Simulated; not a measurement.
# Density of states and valence spectrum of 1T-SnO₂ bilayer

1T-SnO₂ bilayer, with a = 3.234 Å in the plane. A PBEsol calculation by the program (a plane-wave cutoff of 420 eV and 12 × 12 × 1 k-points). Each shell's density of states is weighted with its atomic cross section and its angular factor (linearly polarised light, analyser at 30°) and broadened (Gaussian of 0.6 eV, Lorentzian of 0.1 eV growing by 0.08 eV per eV of depth). Atoms further below the surface count less.

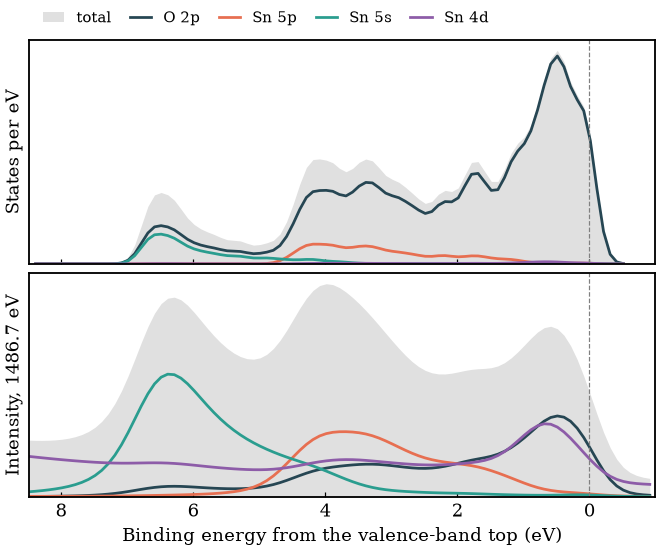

Of the filled states in the plot 82 % are O 2p, but they give 23 % of the intensity that these states yield at 1486.7 eV, since their cross section per electron is small. In the plot the spectrum peaks at 0.6 eV (O 2p, 47 %), 4.0 eV (a mix, Sn 5p first with 30 %) and 6.3 eV (Sn 5s, 61 %). Another strong line lies outside the plot: Sn 4d at 19.7 eV. Measured levels of such inner shells lie deeper. Spin–orbit coupling, left out here, splits the Sn 4d line. With the lifetime broadening chosen here, its tail reaches into the plot and counts in the shares. Deeper filled states (mostly O 2s, near 16.5 eV) aren't shown.

The levels are Kohn–Sham ones, so measured peaks can lie elsewhere, and satellites and background are missing.

Measured cost: 27 s on 2 threads of AMD EPYC 7R43 (Zen 3), shared host (SCF, states at listed k-points, fields at the nuclei and DOS, PBEsol, SnO2, 6 atoms, k-mesh 12×12×1, cutoff 420 eV).
